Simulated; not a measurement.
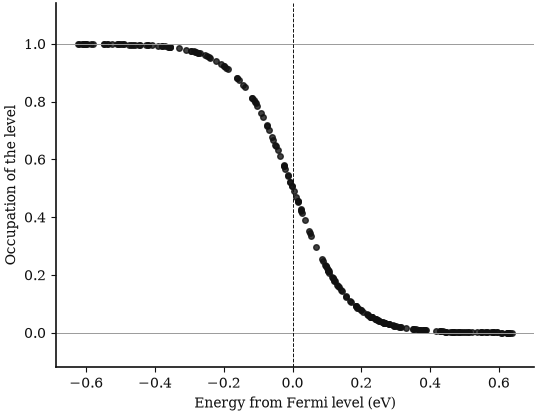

Occupations of the one-electron levels of the k mesh against their energy, from a run on TiAu, space group Pm-3m (No. 221), 2 atoms in the cell, with the program.

**Which smearing scheme was used (Fermi-Dirac, Gaussian, Methfessel-Paxton or cold), and about what width?**

Fermi-Dirac smearing with a width of 0.08 eV. The occupations stay between 0 and 1 and have long exponential tails; the slope at the Fermi level is 1/(4 × width).

The run behind this (2 atoms in its input) took 53 s of wall time on one thread of AMD EPYC 7R13 (Zen 3), with a peak memory of 0.57 GiB. The host was shared, and the program was a development build.
